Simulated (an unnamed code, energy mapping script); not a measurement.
# SrMn2As2: J from the energies of magnetic orders

How strongly do the moments of SrMn2As2 couple under LDA? The plan is to run several orders and fit a Heisenberg model.

Main program and level: unnamed code; LDA; plane waves, collinear spin, no spin–orbit coupling.

In doubt: warnings of the run leave room for a lower electronic state (steps 2, 4, 5), so energies may not be the lowest and differences between runs may mislead.

## (1) The structure

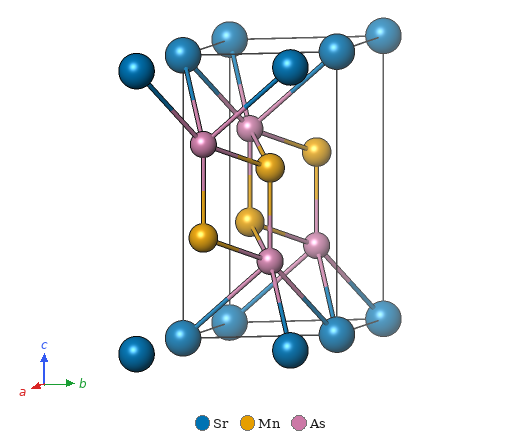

Start, viewed slightly off an axis; strontium blue, manganese orange, arsenic pink. 2×1×1 cells are drawn. Bonds to atoms that aren't drawn are left out. Some periodic images of atoms are drawn too.

Coordinates:

```cif
data_structure
_symmetry_space_group_name_H-M 'P 1'
_symmetry_Int_Tables_number 1
_cell_length_a 4.0763
_cell_length_b 4.0763
_cell_length_c 7.3515
_cell_angle_alpha 90.000
_cell_angle_beta 90.000
_cell_angle_gamma 120.000
_cell_volume 105.79
loop_
_atom_site_label
_atom_site_type_symbol
_atom_site_fract_x
_atom_site_fract_y
_atom_site_fract_z
_atom_site_occupancy
Sr1 Sr 0.00000 0.00000 0.00000 1
Mn2 Mn 0.66667 0.33333 0.38768 1
Mn3 Mn 0.33333 0.66667 0.61232 1
As4 As 0.66667 0.33333 0.71796 1
As5 As 0.33333 0.66667 0.28204 1
```

The cell comes from a database of computed structures, and need not be the one that the compound takes in experiment.

No correction acts on the open shell here, which makes this the cheap baseline.

## (2) Run 1 (parallel; cell A, 5 atoms)

Each cell gets its own parallel run on the same mesh, so that most of the mesh error cancels in the differences.

Input file input.yaml:

```yaml
crystal:
  lattice:
    - [4.076309988, 0.0, 0.0]
    - [-2.038154994, 3.530188003, 0.0]
    - [0.0, 0.0, 7.351467]
  atoms:
    - { symbol: Sr, position: [0.0, 0.0, 0.0] }
    - { symbol: Mn, position: [0.666666667, 0.333333333, 0.387683], spin: 3.5 }
    - { symbol: Mn, position: [0.333333333, 0.666666667, 0.612317], spin: 3.5 }
    - { symbol: As, position: [0.666666667, 0.333333333, 0.717957] }
    - { symbol: As, position: [0.333333333, 0.666666667, 0.282043] }
magnetization:
  spin_polarized: true
kpoints:
  mp_grid: { grid: [9, 9, 4] }
hamiltonian:
  xc: lda
scf:
  occupations: { method: fermi_dirac, width: 0.1 }
output:
  eigenvalues: true
```

Run with:

```console
$ dft run input.yaml --threads 4 --pin off --max-ram 8192MiB --backend cpu --events-out ev --progress --plain --runs-dir out
```

Numbers of over 12 decimals in the logs are rounded to 6 here.

The log of the run:

```text
Engine: dft, aarch64-unknown-linux-gnu
Pseudopotentials: kind: paw
Pseudopotential: Sr, paw, valence charge 10, recommended cutoff 420 eV (normal), Sr.paw
Pseudopotential: Mn, paw, valence charge 15, recommended cutoff 420 eV (normal), Mn.paw
Pseudopotential: As, paw, valence charge 15, recommended cutoff 420 eV (normal), As.paw
Functional definition: SPW92
  exchange = slater_x
  correlation = pw_c
Crystal: 5 atoms, lattice volume = 105.789 Å³
Basis set: ecut = 420 eV, 2053 PW (Γ)
Bands: 47, of which v1, the nominal top of the filled ones, is band 35 counted from 1 (34 counted from 0)
Symmetry: 12 space group operations
Space group: P-3m1 (ITA 164), of the structure as read, at distance tolerance 4.7e-5 Å
Magnetic group: BNS 164.85 (UNI 1315), of the structure as read, at distance tolerance 4.7e-5 Å
k-points: 43 of 324
Non-local potential: Sr, projectors of the file, l = 0: 3, l = 1: 2, l = 2: 2
Non-local potential: Mn, projectors of the file, l = 0: 3, l = 1: 2, l = 2: 3, l = 3: 1
Non-local potential: As, projectors of the file, l = 0: 2, l = 1: 2, l = 2: 3, l = 3: 1
PAW form: soft (Blöchl's): semilocal exchange-correlation on the pseudo side does not see the compensation charge
PAW frozen core: Sr, regenerated for the run's functional, and the local potential with it (the file was generated under x = pbe(κ = 0.804, μ = 0.219515), c = pbe(β = 0.066725))
PAW frozen core: Mn, regenerated for the run's functional, and the local potential with it (the file was generated under x = pbe(κ = 0.804, μ = 0.219515), c = pbe(β = 0.066725))
PAW frozen core: As, regenerated for the run's functional, and the local potential with it (the file was generated under x = pbe(κ = 0.804, μ = 0.219515), c = pbe(β = 0.066725))
PAW one-centre angular grid: Sr, 110 points (default); XC on 64 Gauss nodes
PAW one-centre angular grid: Mn, 590 points (default); XC on 64 Gauss nodes
PAW one-centre angular grid: As, 590 points (default); XC on 64 Gauss nodes
Initial density: superposition of atomic densities (chi_scale 0.1, normalization cell, long waves kept (reshape's long-wave potential 0.12 eV rms))
Starting moments: Σ|m| = 7 μB on 2 of 5 sites
Initial wavefunctions: pseudopotential atomic-orbital guess
Functional: x = slater, c = lda
SCF iter   1: F=—  HF=-20675.552980 eV  |F-HF|=—  |Δ(HF+E_count)|=         —  Δρ=2.27e-2 (↑2.13e-2 ↓2.27e-2)  dr2=4.75e0  dr2_m=9.74e-2  M=6.239 μB ∫|m|=6.735 μB  β_m=0.30  ethr=3.10e-3  ⟨swp⟩=7.7  Hψ=17867  notcnv=0  defer=5
Mixer restart at iter 1: flushing history
preconditioner: auto → Kerker (q_TF=auto, 2.547 Å⁻¹)  [metal: Δε(μ)=0.008 eV  Ē_g=9.441 eV  σ=0.100 eV  W_gap=0.02  n_scr=34 (ndim 8)  ℏωp=20.4 eV  f_vac=0.000  D(μ)=5.94/eV (n_scr^D=54)]
spin=Collinear: Kerker preconditioning applied to the charge; magnetization (m = ρ↑ − ρ↓) channel mixes plain (no charge-response kernel on spin).
SCF iter   2: F=—  HF=-20675.572115 eV  |F-HF|=—  |Δ(HF+E_count)|=   1.91e-2  Δρ=2.08e-2 (↑1.66e-2 ↓2.08e-2)  dr2=2.77e0  dr2_m=1.12e-1  M=6.054 μB ∫|m|=6.544 μB  β_m=0.54  ethr=3.10e-3  ⟨swp⟩=2.2  Hψ=5511  notcnv=0  defer=124
SCF iter   3: F=—  HF=-20675.980925 eV  |F-HF|=—  |Δ(HF+E_count)|=   4.09e-1  Δρ=1.27e-2 (↑1.21e-2 ↓1.27e-2)  dr2=2.14e-1  dr2_m=1.19e-1  M=5.448 μB ∫|m|=5.967 μB  β_m=0.77  ethr=3.10e-3  ⟨swp⟩=3.0  Hψ=6873  notcnv=0  defer=124
SCF iter   4: F=—  HF=-20675.954829 eV  |F-HF|=—  |Δ(HF+E_count)|=         —  Δρ=3.53e-3 (↑3.53e-3 ↓3.37e-3)  dr2=9.17e-2  dr2_m=9.89e-5  M=5.381 μB ∫|m|=5.894 μB  β_m=0.77  ethr=3.06e-4  ⟨swp⟩=2.4  Hψ=7971  notcnv=0  defer=147
Mixer restart at iter 4: flushing history
SCF iter   5: F=—  HF=-20675.937707 eV  |F-HF|=—  |Δ(HF+E_count)|=   1.71e-2  Δρ=8.68e-3 (↑8.68e-3 ↓1.95e-3)  dr2=5.92e-2  dr2_m=1.70e-2  M=5.248 μB ∫|m|=5.759 μB  β_m=0.60  ethr=1.31e-4  ⟨swp⟩=2.1  Hψ=7780  notcnv=0  defer=146
SCF iter   6: F=—  HF=-20675.924309 eV  |F-HF|=—  |Δ(HF+E_count)|=   1.34e-2  Δρ=1.05e-3 (↑1.05e-3 ↓9.91e-4)  dr2=7.93e-3  dr2_m=3.59e-5  M=5.341 μB ∫|m|=5.847 μB  β_m=0.72  ethr=8.45e-5  ⟨swp⟩=2.0  Hψ=8124  notcnv=0  defer=144
SCF iter   7: F=—  HF=-20675.924369 eV  |F-HF|=—  |Δ(HF+E_count)|=   6.05e-5  Δρ=8.46e-4 (↑6.77e-4 ↓8.46e-4)  dr2=3.53e-3  dr2_m=2.39e-5  M=5.355 μB ∫|m|=5.856 μB  β_m=0.80  ethr=1.13e-5  ⟨swp⟩=1.4  Hψ=5347  notcnv=0  defer=144
SCF iter   8: F=—  HF=-20675.924810 eV  |F-HF|=—  |Δ(HF+E_count)|=   4.40e-4  Δρ=9.30e-4 (↑9.30e-4 ↓5.27e-4)  dr2=1.00e-3  dr2_m=4.32e-4  M=5.385 μB ∫|m|=5.884 μB  β_m=0.90  ethr=5.04e-6  ⟨swp⟩=2.0  Hψ=6635  notcnv=0  defer=144
SCF iter   9: F=—  HF=-20675.924487 eV  |F-HF|=—  |Δ(HF+E_count)|=   3.23e-4  Δρ=3.20e-4 (↑3.20e-4 ↓1.18e-4)  dr2=2.56e-4  dr2_m=1.84e-5  M=5.383 μB ∫|m|=5.882 μB  β_m=0.95  ethr=1.43e-6  ⟨swp⟩=2.6  Hψ=6643  notcnv=0  defer=144
SCF iter  10: F=—  HF=-20675.924434 eV  |F-HF|=—  |Δ(HF+E_count)|=   5.31e-5  Δρ=5.11e-5 (↑5.11e-5 ↓3.21e-5)  dr2=1.70e-5  dr2_m=4.45e-7  M=5.378 μB ∫|m|=5.878 μB  β_m=0.98  ethr=3.65e-7  ⟨swp⟩=2.1  Hψ=5200  notcnv=0  defer=144
SCF iter  11: F=—  HF=-20675.924431 eV  |F-HF|=—  |Δ(HF+E_count)|=   3.11e-6  Δρ=1.51e-5 (↑1.08e-5 ↓1.51e-5)  dr2=1.86e-6  dr2_m=8.50e-9  M=5.377 μB ∫|m|=5.877 μB  β_m=0.99  ethr=2.42e-8  ⟨swp⟩=2.0  Hψ=4975  notcnv=0  defer=144
SCF iter  12: F=—  HF=-20675.924431 eV  |F-HF|=—  |Δ(HF+E_count)|=   2.50e-8  Δρ=7.72e-6 (↑7.72e-6 ↓4.98e-6)  dr2=2.12e-7  dr2_m=2.01e-9  M=5.377 μB ∫|m|=5.877 μB  β_m=0.99  ethr=2.66e-9  ⟨swp⟩=1.4  Hψ=4136  notcnv=0  defer=144
SCF iter  13: F=—  HF=-20675.924431 eV  |F-HF|=—  |Δ(HF+E_count)|=   1.68e-8  Δρ=1.08e-6 (↑1.08e-6 ↓9.99e-7)  dr2=5.95e-9  dr2_m=1.36e-11  M=5.377 μB ∫|m|=5.877 μB  β_m=1.00  ethr=3.03e-10  ⟨swp⟩=2.0  Hψ=4916  notcnv=0  defer=144
SCF iter  14: F=-20675.924431 eV  HF=-20675.924431 eV  |F-HF|=4.55e-10  |Δ(HF+E_count)|=  2.18e-11  Δρ=3.07e-7 (↑3.07e-7 ↓3.02e-7)  dr2=5.90e-10  dr2_m=7.40e-13  M=5.377 μB ∫|m|=5.877 μB  ethr=8.50e-12  ⟨swp⟩=8.8  Hψ=12407  notcnv=0
SCF 1 converged in 14 iterations: F = -20675.924431 eV  dr2 = 5.90e-10
  greatest PAW one-centre occupation: 1.002 electrons in one spin orbital (limit 2), on the Mn atom at site 2 (counted from 0), in its partial waves of l = 1
WARN: an SCF from antiferromagnetic starting moments (0.00, -3.50, 3.50, 0.00, 0.00 Bohr magnetons, atom by atom) was not made, by what the run has read of turns of its moments that order reads lower: the deck asks for what bars it, or types moments that do (magnetization.spin_polarized, in the input reference, names some of the keys), or the run goes by scf.lower_state_search: light, the default, which as a rule tries one only behind a close that has lost an order of both signs, or on which an open d or half-filled 4f shell of a PAW file has lost a moment that was set nearer to Hund's than to what is left; [rest of the remark cut]
SCF converged after 14 iterations
Magnetization: 5.3774 μB (37.6887 up, 32.3113 down)
Absolute magnetization: 5.8733 μB (∫|ρ↑−ρ↓|, with the PAW one-centre terms)
Spin contamination: 0.1873 ħ² per cell (⟨S²⟩ above its minimum at these occupations)
Per-site moments (μB) at R_I (Å): [(0.00171822, 1.293822), (2.551533, 1.001549), (2.551533, 1.001549), (-0.078479, 1.001549), (-0.078479, 1.001549)]
Free energy (F): -20675.924431 eV
Harris-Foulkes:  -20675.924431 eV  (|F-HF|=4.55e-10)
Internal energy: -20675.767329 eV  (E = F + TS)
E sigma→0 (E₀):  -20675.845880 eV
Entropy (-TS):   -0.157102 eV (-31.420 meV/atom)
Fermi energy:    10.542595 eV
--- Per-component energies (eV) ---
  E_band       = -1117.239032
  E_kinetic    = 1064.373397
  E_local      = -10043.550619  (includes V_loc(G=0)·N_el)
  E_nonlocal   = -625.165800
  E_hartree    = 4647.523753
  E_xc         = -554.380192
  E_vxc        = -610.444642  (∫ρ·V_xc dr)
  E_paw        = -8595.608496  (= ΣΔE_a)
  E_vpaw       = -197.497573  (= ΣTr[D̂ρ^β])
  E_aug_tail   = -0.000001  (compensation charges beyond the density's cutoff)
  E_ewald      = -6574.171872
  E_core_change = 5.212502  (= ΣΔE_core)
  E_smearing   = -0.157102  (= −TS)
  E_closure    = -0.000000  (closes the sum)
  Σ components = -20675.924431   (vs F -20675.924431, Δ=0.00e0)
--- Band table (eV; the first three rows and the last of 86) ---
  k-point 0 ↑: bands = [... 31 lower, 8.6338, 9.1493, 9.5135, 9.5135, 11.3947, 11.3947, 11.8537, 12.2936, ... 8 higher]
  k-point 1 ↑: bands = [... 31 lower, 8.6638, 9.1413, 9.4885, 9.4885, 10.9635, 11.4870, 11.4870, 12.3313, ... 8 higher]
  k-point 2 ↑: bands = [... 31 lower, 8.6950, 9.1342, 9.4629, 9.4629, 10.5549, 11.6779, 11.6779, 11.9670, ... 8 higher]
  k-point 42 ↓: bands = [... 31 lower, 10.3737, 10.5649, 10.5649, 11.2919, 11.6471, 11.6471, 12.1598, 12.1598, ... 8 higher]
```

The job ended after 8.6 s (4 threads of Arm Neoverse V2, shared host; peak memory 0.64 GiB; 33 s of CPU time).

Spin moment in the sphere by atom:

```csv
atom,spin moment in the sphere (μB)
Sr1,0.00
Mn2,2.55
Mn3,2.55
As4,-0.08
As5,-0.08
```

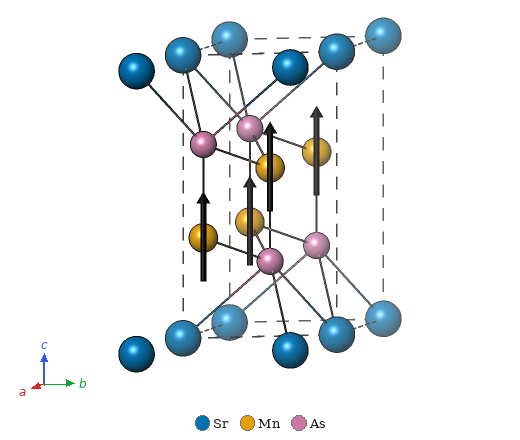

Spin moment in the sphere as arrows, the longest 2.55 μB. Up and down stand for the sign. Arrows give size and sign along the axis of quantisation, drawn up and down the page. Bonds to atoms that aren't drawn are left out. 2×1×1 cells are drawn. Some periodic images of atoms are drawn too.

The run ends ferromagnetic.

## (3) Order 2: compensated +−, cell A of 5 atoms

This order reverses 3 of the 3 neighbours at 2.88 Å, 0 of the 6 neighbours at 4.08 Å and 3 of the 3 neighbours at 4.99 Å, counted for an average magnetic atom.

input.yaml, the sections that differ from step 2:

```yaml
crystal:
  lattice:
    - [4.076309988, 0.0, 0.0]
    - [-2.038154994, 3.530188003, 0.0]
    - [0.0, 0.0, 7.351467]
  atoms:
    - { symbol: Sr, position: [0.0, 0.0, 0.0] }
    - { symbol: Mn, position: [0.666666667, 0.333333333, 0.387683], spin: 3.5 }
    - { symbol: Mn, position: [0.333333333, 0.666666667, 0.612317], spin: -3.5 }
    - { symbol: As, position: [0.666666667, 0.333333333, 0.717957] }
    - { symbol: As, position: [0.333333333, 0.666666667, 0.282043] }
# magnetization, kpoints, hamiltonian, scf, output: as in step 2
```

The log of the run:

```text
[...]
Crystal: 5 atoms, lattice volume = 105.789 Å³
Basis set: ecut = 420 eV, 2053 PW (Γ)
Bands: 47, of which v1, the nominal top of the filled ones, is band 35 counted from 1 (34 counted from 0)
Symmetry: 6 space group operations
[...]
k-points: 43 of 324 (time reversal used)
[...]
Starting moments: Σ|m| = 7 μB on 2 of 5 sites
Starting magnetic order: antiferromagnet; an inversion exchanges its spin sublattices: spin-degenerate at every k-point
[...]
SCF iter   1: F=—  HF=-20675.988143 eV  |F-HF|=—  |Δ(HF+E_count)|=         —  Δρ=2.26e-2 (↑2.26e-2 ↓2.26e-2)  dr2=4.18e0  dr2_m=1.45e-1  M=0.000 μB ∫|m|=7.361 μB  β_m=0.30  ethr=3.10e-3  ⟨swp⟩=7.2  Hψ=18000  notcnv=0  defer=24
[...]
SCF iter  13: F=-20676.310774 eV  HF=-20676.310774 eV  |F-HF|=7.12e-9  |Δ(HF+E_count)|=   3.49e-9  Δρ=1.25e-6 (↑1.15e-6 ↓1.25e-6)  dr2=9.31e-9  dr2_m=3.02e-11  M=-0.000 μB ∫|m|=7.130 μB  ethr=9.29e-11  ⟨swp⟩=8.8  Hψ=13875  notcnv=0
SCF 1 converged in 13 iterations: F = -20676.310774 eV  dr2 = 9.31e-9
[...]
SCF converged after 13 iterations
Magnetization: -0.0000 μB (35.0000 up, 35.0000 down)
Absolute magnetization: 7.1330 μB (∫|ρ↑−ρ↓|, with the PAW one-centre terms)
[...]
Per-site moments (μB) at R_I (Å): [(-1.7753139448929356e-7, 1.293822), (3.106417, 1.001549), (-3.106422, 1.001549), (0.012168, 1.001549), (-0.012167, 1.001549)]
Free energy (F): -20676.310774 eV
[...]
Internal energy: -20676.217387 eV  (E = F + TS)
E sigma→0 (E₀):  -20676.264080 eV
Entropy (-TS):   -0.093386 eV (-18.677 meV/atom)
Fermi energy:    10.725305 eV
[...]
--- Band table (eV; the first three rows and the last of 86) ---
  k-point 0 ↑: bands = [... 31 lower, 9.0203, 10.2107, 11.0410, 11.0410, 11.9102, 11.9102, 11.9527, 12.9125, ... 8 higher]
  k-point 1 ↑: bands = [... 31 lower, 9.0622, 9.9437, 10.9811, 10.9811, 11.7292, 11.9265, 11.9265, 13.2931, ... 8 higher]
  k-point 2 ↑: bands = [... 31 lower, 9.1060, 9.7100, 10.9186, 10.9186, 11.6450, 11.9520, 11.9520, 13.0981, ... 8 higher]
  k-point 42 ↓: bands = [... 31 lower, 8.7673, 9.0274, 9.3293, 9.4603, 10.9522, 11.3516, 11.5148, 12.1311, ... 8 higher]
```

It took 14 s on 4 threads; peak memory 0.62 GiB; 53 s of CPU time.

Spin moment in the sphere by atom:

```csv
atom,spin moment in the sphere (μB)
Sr1,0.00
Mn2,3.11
Mn3,-3.11
As4,0.01
As5,-0.01
```

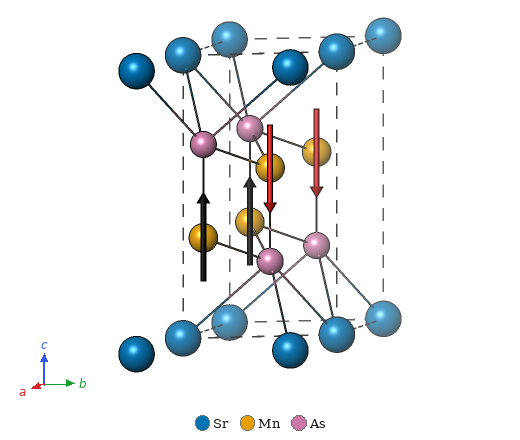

Spin moment in the sphere as arrows, the longest 3.11 μB. Up and down stand for the sign. Arrows give size and sign along the axis of quantisation, drawn up and down the page. The two directions have two colours. Bonds to atoms that aren't drawn are left out. 2×1×1 cells are drawn. Some periodic images of atoms are drawn too.

The run ends antiferromagnetic, 209.10 meV a magnetic atom below the parallel order of its cell (energies taken at zero occupation width, not the printed F).

## (4) Run 3 (parallel; cell B, 10 atoms)

The parallel order again, as the reference for this cell.

Input file input.yaml:

```yaml
crystal:
  lattice:
    - [4.076309988, 0.0, 0.0]
    - [0.0, 7.060376006, 0.0]
    - [0.0, 0.0, 7.351467]
  atoms:
    - { symbol: Sr, position: [0.0, 0.0, 0.0] }
    - { symbol: Sr, position: [0.5, 0.5, 0.0] }
    - { symbol: Mn, position: [0.500000001, 0.166666666, 0.387683], spin: 3.5 }
    - { symbol: Mn, position: [0.0, 0.666666667, 0.387683], spin: 3.5 }
    - { symbol: Mn, position: [0.0, 0.333333334, 0.612317], spin: 3.5 }
    - { symbol: Mn, position: [0.5, 0.833333333, 0.612317], spin: 3.5 }
    - { symbol: As, position: [0.500000001, 0.166666666, 0.717957] }
    - { symbol: As, position: [0.0, 0.666666667, 0.717957] }
    - { symbol: As, position: [0.0, 0.333333334, 0.282043] }
    - { symbol: As, position: [0.5, 0.833333333, 0.282043] }
magnetization:
  spin_polarized: true
kpoints:
  mp_grid: { grid: [7, 5, 4] }
hamiltonian:
  xc: lda
scf:
  occupations: { method: fermi_dirac, width: 0.1 }
output:
  eigenvalues: true
```

The log of the run:

```text
[...]
Crystal: 10 atoms, lattice volume = 211.577 Å³
Basis set: ecut = 420 eV, 4131 PW (Γ)
Bands: 93, of which v1, the nominal top of the filled ones, is band 70 counted from 1 (69 counted from 0)
Symmetry: 8 space group operations
[...]
k-points: 44 of 140
[...]
Starting moments: Σ|m| = 14 μB on 4 of 10 sites
[...]
k-point 0 ↑: bands = [... 66 lower, 9.1516, 9.3884, 9.5155, 9.5157, 9.5450, 9.6566, 9.7134, 10.1634, ... 19 higher]
  k-point 1 ↑: bands = [... 66 lower, 9.1435, 9.4022, 9.4904, 9.4907, 9.5151, 9.5792, 9.7635, 10.5227, ... 19 higher]
  k-point 2 ↑: bands = [... 66 lower, 9.1365, 9.4332, 9.4648, 9.4650, 9.4810, 9.4950, 9.7856, 10.5563, ... 19 higher]
  k-point 43 ↓: bands = [... 66 lower, 10.7680, 10.8370, 11.3448, 11.3961, 11.4177, 11.5429, 11.5924, 11.7923, ... 19 higher]
[key lines of the parts left out:]
SCF converged after 14 iterations
Magnetization: 10.7290 μB (75.3645 up, 64.6355 down)
Free energy (F): -41351.848020 eV
Fermi energy:    10.543033 eV
```

Run time: 41 s. Hardware: 4 threads; peak memory 1.5 GiB.

The run ends ferromagnetic. For each magnetic atom its energy differs from the parallel run of the first cell by 0.31 meV, an error that one common reference would have brought in.

## (5) Compensated +−−+ start in cell B (10 atoms)

This order reverses 2 of the 3 neighbours at 2.88 Å, 4 of the 6 neighbours at 4.08 Å and 0 of the 3 neighbours at 4.99 Å, counted for an average magnetic atom.

Changes to input.yaml since step 4:

```diff
@@ -9,4 +9,4 @@
     - { symbol: Mn, position: [0.500000001, 0.166666666, 0.387683], spin: 3.5 }
-    - { symbol: Mn, position: [0.0, 0.666666667, 0.387683], spin: 3.5 }
-    - { symbol: Mn, position: [0.0, 0.333333334, 0.612317], spin: 3.5 }
+    - { symbol: Mn, position: [0.0, 0.666666667, 0.387683], spin: -3.5 }
+    - { symbol: Mn, position: [0.0, 0.333333334, 0.612317], spin: -3.5 }
     - { symbol: Mn, position: [0.5, 0.833333333, 0.612317], spin: 3.5 }
```

The log of the run:

```text
[...]
Crystal: 10 atoms, lattice volume = 211.577 Å³
Basis set: ecut = 420 eV, 4131 PW (Γ)
Bands: 93, of which v1, the nominal top of the filled ones, is band 70 counted from 1 (69 counted from 0)
Symmetry: 4 space group operations
[...]
k-points: 44 of 140
[...]
Starting moments: Σ|m| = 14 μB on 4 of 10 sites
[...]
k-point 0 ↑: bands = [... 66 lower, 10.0355, 10.3156, 10.3364, 10.5964, 10.6841, 10.9892, 11.3252, 11.9597, ... 19 higher]
  k-point 1 ↑: bands = [... 66 lower, 9.9040, 10.2124, 10.4550, 10.4798, 10.7138, 11.1205, 11.2509, 11.6781, ... 19 higher]
  k-point 2 ↑: bands = [... 66 lower, 10.1366, 10.1613, 10.3661, 10.5204, 10.7451, 11.1382, 11.1746, 11.6554, ... 19 higher]
  k-point 43 ↓: bands = [... 66 lower, 9.3368, 9.4150, 9.6273, 10.3135, 10.5507, 10.9316, 11.3063, 11.4123, ... 19 higher]
[key lines of the parts left out:]
SCF converged after 12 iterations
Magnetization: 0.0000 μB (70.0000 up, 70.0000 down)
Free energy (F): -41352.282322 eV
Fermi energy:    10.575998 eV
```

Run time: 27 s. Hardware: 4 threads; peak memory 1.4 GiB.

The run ends antiferromagnetic, 120.75 meV a magnetic atom below the parallel order of its cell (energies taken at zero occupation width, not the printed F).

(Part 1 of 2 ends here.)

[Logs and program files are shortened in this print: banners, set-up blocks, solver, clock and traceback lines can be left out without a mark of their own.]

[Logs are printed without paths, hosts, clocks, repeated set-up lines and the standing remarks that a program may print on its own settings, such as how far it seeks lower states.]

[Hosts, paths, dates, database ids (printed as entryN), source tags and the programs' standing remarks are cut or masked in the printed files.]

[Where a cell is said to come from a database of computed structures, the database is the Materials Project.]
